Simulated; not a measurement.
# How fast states decay through LiCl, part 2 of 2

Aim: the decay constants that govern tunnelling through LiCl.

PBE DFT, plane waves, PAW files (the session's first sound run).

So far. Step 3 (Complex bands, plane (100), k-mesh 7×4×7): At the listed wavevectors the last open channel is at -0.20 eV and the next at +6.00 eV on the grid. At +3.00 eV, the grid energy nearest the filling level (the middle of the gap on the SCF mesh), the slowest state at the listed wavevectors decays with κ = 0.440 Å⁻¹, its amplitude falling by e over 2.3 Å. Through 1 nm of this crystal that state's transmission falls by exp(−2 × 0.440 Å⁻¹ × 10 Å) = 1.5e-4.

## Step 5: Decaying states in the gap, plane (001), k-mesh 7×7×4 (continued)

Level of this step: PBE DFT, plane waves, PAW files; complex bands by layer matching along the plane's normal.

K parallel (0, 0); values up to 1.5 1/Å, a degenerate pair printed once or twice; energies at which all values exceed this have no row. Im kz of the slowest decaying states against energy, zero at the highest filled level on the SCF mesh:

```tsv
energy (eV)	decay 1 (Å⁻¹)	decay 2 (Å⁻¹)	decay 3 (Å⁻¹)	decay 4 (Å⁻¹)
-1.000	0.788	-	-	-
-0.520	0.483	-	-	-
-0.040	-	-	-	-
0.440	0.246	0.631	1.47	-
0.920	0.332	0.801	1.41	1.48
1.560	0.396	0.934	1.33	1.44
2.040	0.423	1.02	1.25	1.40
2.520	0.436	1.12	1.36	-
3.000	0.439	1.11	1.33	-
3.480	0.431	1.09	1.29	-
3.960	0.412	1.07	1.25	-
4.440	0.380	1.04	1.20	-
4.920	0.331	1.01	1.16	-
5.560	0.216	0.962	1.10	-
6.040	0.923	1.05	-	-
6.520	0.880	1.00	-	-
```

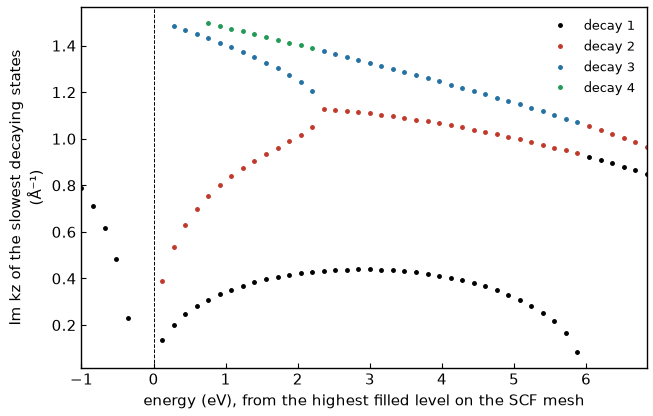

Im kz of the slowest decaying states against energy.

K parallel (0.5, 0); values up to 1.5 1/Å, a degenerate pair printed once or twice; energies at which all values exceed this have no row. The Im kz of the slowest decaying states by energy, zero at the highest filled level on the SCF mesh:

```tsv
energy (eV)	decay 1 (Å⁻¹)	decay 2 (Å⁻¹)	decay 3 (Å⁻¹)	decay 4 (Å⁻¹)
-1.00	0.218	0.368	-	-
-0.04	0.344	0.375	-	-
0.92	0.504	0.659	-	-
2.04	0.562	0.758	-	-
3.00	0.566	0.785	-	-
3.96	0.543	0.783	1.39	-
4.92	0.493	0.760	1.21	-
6.04	0.391	0.711	0.994	1.49
```

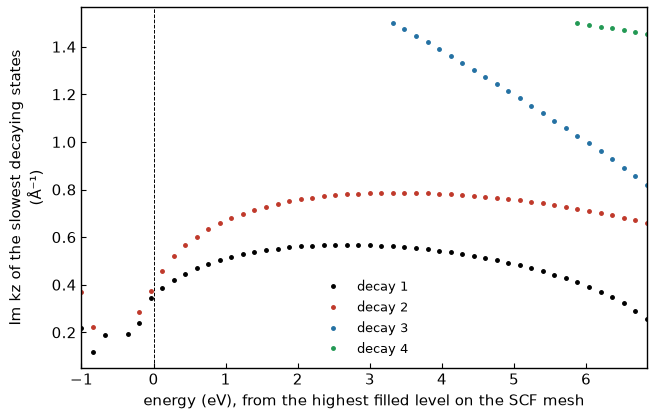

Im kz of the slowest decaying states against energy.

At the listed wavevectors the last open channel is at -0.04 eV and the next at +6.04 eV on the grid. At +3.00 eV, the grid energy nearest the filling level (the middle of the gap on the SCF mesh), the slowest state at the listed wavevectors decays with κ = 0.439 Å⁻¹, its amplitude falling by e over 2.3 Å; the first such run, plane (100), gave 0.440 Å⁻¹.

## Step 6: The same cell, other settings

This step: PBE DFT, plane waves, PAW files; complex bands by layer matching along the plane's normal; changed: output.transmission.leads = [[0, 7]], scf.max_iter = 80.

This run repeats an earlier one, its twin (the complex run, plane (100)), with two settings changed (output.transmission.leads, scf.max_iter; files written aside). The setting was drawn as a possible misstep, on purpose. Where the input is shown as a difference, that is against the step before, not the twin.

input.yaml reads:

```yaml
crystal:
  lattice:
    - [3.9248822083, 0.0, 0.0]
    - [0.0, 6.357161, 0.0]
    - [-1.9624411042, 0.0, 3.3990476993]
  atoms:
    - { symbol: Li, position: [0.3333333333, 0.123983, 0.6666666667] }
    - { symbol: Li, position: [0.6666666667, 0.623983, 0.3333333333] }
    - { symbol: Cl, position: [0.3333333333, 0.501016, 0.6666666667] }
    - { symbol: Cl, position: [0.6666666667, 0.001016, 0.3333333333] }
kpoints:
  mp_grid: { grid: [7, 4, 7] }
scf:
  occupations: { method: fixed }
  max_iter: 80
hamiltonian:
  xc: pbe
output:
  eigenvalues: true
  transmission:
    leads: [[0, 7]]
    kpoints: [[0.0, 0.0], [0.5, 0.0]]
    e_range: [-1.0, 6.94]
    de: 0.2
```

On the command line:

```
dft run input.yaml --threads 2 --pin off --max-ram 4096MiB --backend cpu --events-out ev --progress --plain --runs-dir out
```

Numbers of over 12 decimals in the logs are rounded to 6 here.

The log of the run:

```text
Error: inconsistent input (output.transmission.leads, crystal): the lead [0, 7] names a site that the cell does not have: it has 4, counted from 0.
List the leads and leave barriers out. Name each by two sites of one ion a step apart, counted from 0. A search, which can't tell a lead from a barrier or a film with its gap, finds:
  [1, 1]  Li2Cl2, period 3.3990 Å from a height of 2.83 Å
```

Elapsed: 0.14 s, on 2 threads of AMD EPYC 7R43, shared host; peak memory 0.1 GiB.

The input was rejected at the start.

The program's message: “Error: inconsistent input (output.transmission.leads, crystal): the lead [0, 7] names a site that the cell does not have: it has 4, counted from 0.”

The change that led to it: output.transmission.leads = [[0, 7]].

## Step 7: A check of the settings

This step: PBE DFT, plane waves, PAW files; complex bands by layer matching along the plane's normal; changed: magnetization = {"spin_polarized": true, "initial_magnetization": 15}, scf.max_iter = 80.

This run repeats an earlier one, its twin (the complex run, plane (100)), with three settings changed (scf.max_iter, magnetization.spin_polarized, magnetization.initial_magnetization; files written aside). The setting was drawn as a possible misstep, on purpose. Where the input is shown as a difference, that is against the step before, not the twin.

input.yaml, as its differences from that of step 6:

```diff
@@ -20,3 +20,3 @@
   transmission:
-    leads: [[0, 7]]
+    leads: [[0, 0]]
     kpoints: [[0.0, 0.0], [0.5, 0.0]]
@@ -24 +24,4 @@
     de: 0.2
+magnetization:
+  spin_polarized: true
+  initial_magnetization: 15
```

The log of the run:

```text
Error: inconsistent input (scf.occupations.method, magnetization): a σ = 0 step fill (method: fixed, or a smearing width below the step floor) with no hard lock on the total moment puts the same N_el/2 bands in each spin channel, which gives a total moment of zero, but the starting moments sum to +15.0000 μB; make the starting moments (crystal.atoms[].spin / magnetization.per_species / magnetization.initial_magnetization) sum to zero, or set magnetization.spin_locking.lock_magnetization: hard with an even integer magnetization.initial_magnetization, or use a smearing method with a finite width, such as fermi_dirac
```

The job ended after 0.1 s (2 threads; peak memory 0.07 GiB).

The input was rejected at the start.

The program's message: “Error: inconsistent input (scf.occupations.method, magnetization): a σ = 0 step fill (method: fixed, or a smearing width below the step floor) with no hard lock on the total moment puts the same N_el/ …”

The change that led to it: magnetization.

## Step 8: Summary of results

```json
{
  "band gap": "5.94 eV",
  "least decay constant at mid-gap, normal to (100)": "0.440 Å⁻¹",
  "least decay constant at mid-gap, normal to (001)": "0.439 Å⁻¹",
  "least decay constant on a mesh, normal to (100)": "0.441 Å⁻¹"
}
```

What this shows: With PBE, the slowest decay at the wavevectors tried is κ = 0.439 Å⁻¹, normal to (001). Through such a film the transmission near mid-gap falls as exp(−2κd), a factor of ten every 2.6 Å. The directions tried decay at nearly the same rate. A free electron under a barrier of half the gap would need a mass of 0.25 mₑ to decay at this rate. A semilocal functional narrows gaps, so real decay constants are likely larger.

[Logs are printed without paths, hosts, clocks, repeated set-up lines and the standing remarks that a program may print on its own settings, such as how far it seeks lower states.]

[Hosts, paths, dates, database ids (printed as entryN), source tags and the programs' standing remarks are cut or masked in the printed files.]
